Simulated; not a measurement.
# What a zero-field muon signal says of the site in ScF3

Positive muons stop in ScF3. The zero-field polarisation below is simulated for a site relaxed by PBE, from the dipoles of the nearest spin-1/2 nuclei alone.

Zero field, powder, muon with the nuclei of the cluster table alone, static positions. Muon polarisation, P(t) against time:

```
time (μs)  muon polarisation, P(t)
        0                    1.000
        2                    0.704
        4                    0.314
        6                    0.236
        8                    0.256
       10                    0.420
       12                    0.634
       14                    0.559
```

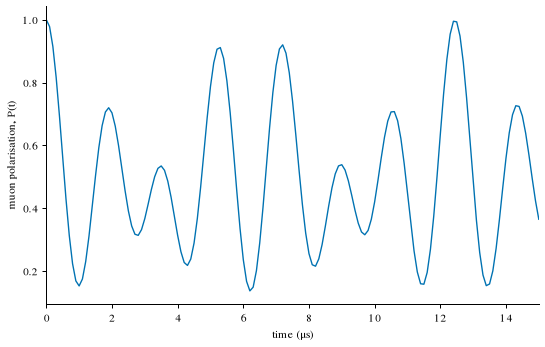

Muon polarisation, P(t) against time.

**Question.** Which nuclei are coupled to the muon, and how far away are they?

The cluster is ¹⁹F at 1.15 Å and ¹⁹F at 1.15 Å. The muon's nearest atoms: F 1.15 Å, F 1.15 Å, F 2.47 Å, F 2.47 Å. Other geometries may fit nearly as well.

Measured cost: 1.9 min on 2 threads of Arm Neoverse N1, shared host (relaxation of atoms and fields at the nuclei, PBE, Sc4HF12, 17 atoms, charge +1, k-mesh 2×2×2, cutoff 420 eV).

[Logs are printed without paths, hosts, clocks, repeated set-up lines and the standing remarks that a program may print on its own settings, such as how far it seeks lower states.]

[Hosts, paths, dates, database ids (printed as entryN), source tags and the programs' standing remarks are cut or masked in the printed files.]
